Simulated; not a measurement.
# KCl: which phonons feel the volume

Sylvite (KCl), cubic, space group Fm3̄m (No. 225), a = 6.077 Å. Phonons computed with LDA by density-functional perturbation theory on 4 × 4 × 4 wavevectors.

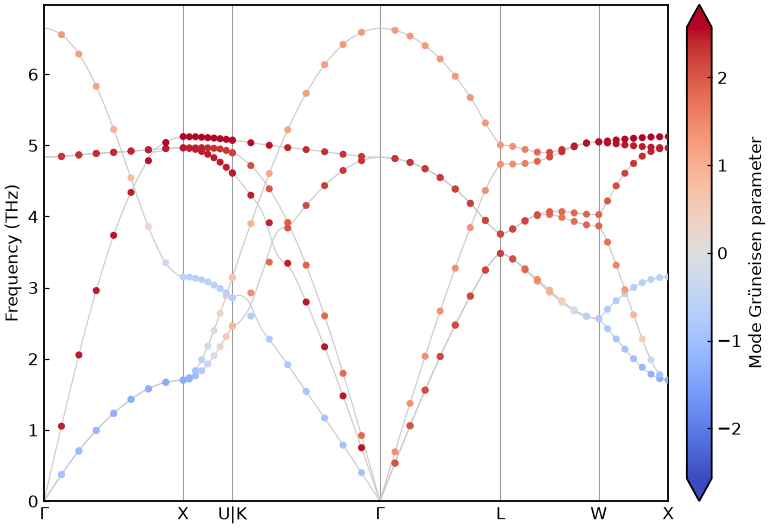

The Grüneisen parameter of a mode, −d ln ω / d ln V, tells how its frequency responds to a change of volume; here it comes from phonons at 98.5 and 101.5 % of the volume. Apart from Γ itself it runs on this path from −1.34 (at X, 1.70 THz) to 2.58 (at X, 5.12 THz). 24 % of the points are negative: these modes stiffen as the crystal expands, and where they dominate, at low temperature, they can make it contract on heating.

Cost of the run (DFPT phonons, LDA, KCl, 2 atoms, k-mesh 8×8×8, cutoff 420 eV, q-mesh 4×4×4): 49 s of wall time on 4 threads of Arm Neoverse V2, shared host.
